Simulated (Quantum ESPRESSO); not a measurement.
# X-ray absorption near the Cl K edge of ZrCl, by direction of the field

ZrCl (space group P3̄m1, No. 164), with a = 3.347 Å and c = 9.568 Å. The nearest neighbours of the Cl atom in question are three Zr at 2.64 Å. The Cl K edge was computed with PBEsol in Quantum ESPRESSO's XSpectra, from dipole transitions into the empty bands. One of the 12 atoms of the repeated cell carries a core hole, and the excited electron sits in the lowest empty state. The lines are broadened by a Lorentzian of 0.4 eV half width that widens to 1.75 eV at 25 eV.

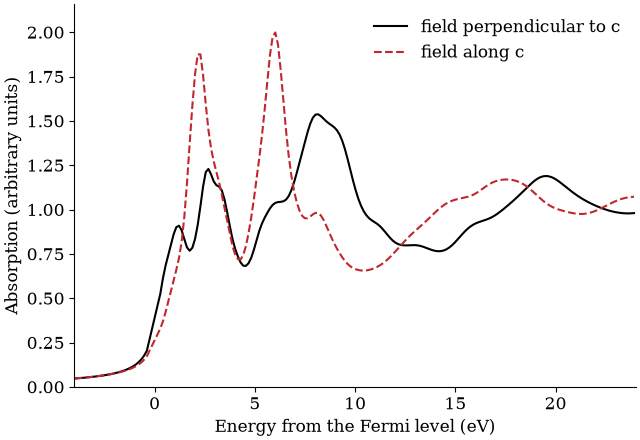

The highest maximum belongs to the field along c, at 6.0 eV; the curve for the field perpendicular to c peaks at 8.1 eV with 77 % of that height. At a K edge the field picks out the empty p states that point along it, so the difference shows how these are oriented. The curves are means over the equivalent atoms of the cell. With holes 5.8 Å apart the shape may not be converged with the size of the cell. The structure is taken as given: this run doesn't tell whether it is the form that the compound takes at room conditions.

Wall times of the underlying runs (PBEsol, ZrCl, cutoff 51 Ry), all on 4 MPI ranks of AMD EPYC 7571, shared host:

| program | run | atoms | k-mesh | core hole | wall time |
| --- | --- | --- | --- | --- | --- |
| Quantum ESPRESSO's pw.x | SCF | 4 | 9×9×3 | – | 40 s |
| Quantum ESPRESSO's pw.x | SCF | 12 | 5×5×3 | XCH | 2.9 min |
| Quantum ESPRESSO's xspectra.x | absorption spectrum | 12 | 6×6×3 | XCH | 19 min |

Each time is that of one step. Some steps read the files of earlier runs, which need not all be listed here.

[This study's Quantum ESPRESSO runs used version 7.5.]
